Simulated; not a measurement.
# Relaxation around a Li interstitial in La₂O₃

A Li interstitial in La₂O₃, a crystal with space group P3̄m1: neutral, in a supercell of 91 atoms whose total spin moment was set to 1 μB. The atoms were relaxed with PBEsol.

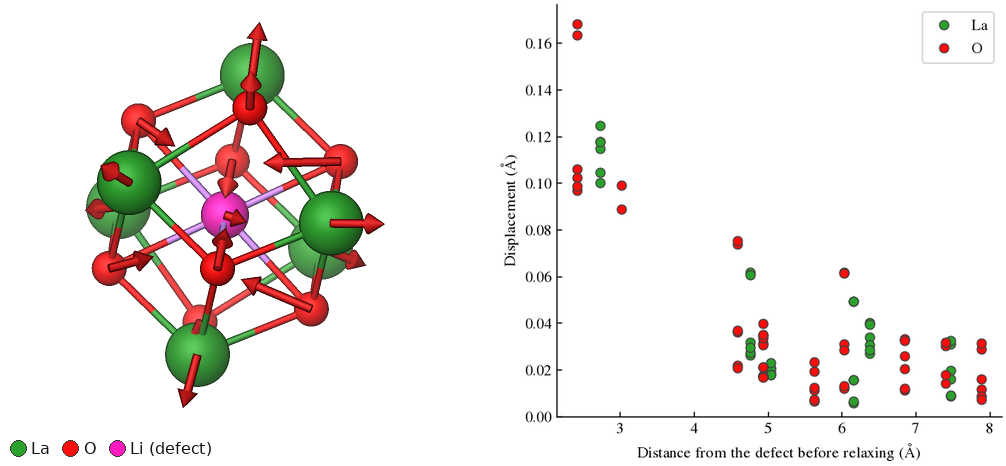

Left: the surroundings of the defect before relaxing, with arrows 9 times as long as the displacements. Right: how far each other atom moves.

The nearest neighbours of the Li atom are six O. Their distance from it shrinks from 2.42 to 2.31 Å on average. They don't all do so alike: afterwards they lie between 2.23 and 2.37 Å away. The largest displacement of another atom is 0.17 Å; beyond 5.9 Å, half the shortest distance between a defect and its periodic image, no atom moves by more than 0.07 Å.

Cost of the run (relaxation of atoms, PBEsol, spin-polarised, LiLa36O54, 91 atoms, k-mesh 1×1×1, cutoff 420 eV): 22 min of wall time on 4 threads of Arm Neoverse V1, shared host.
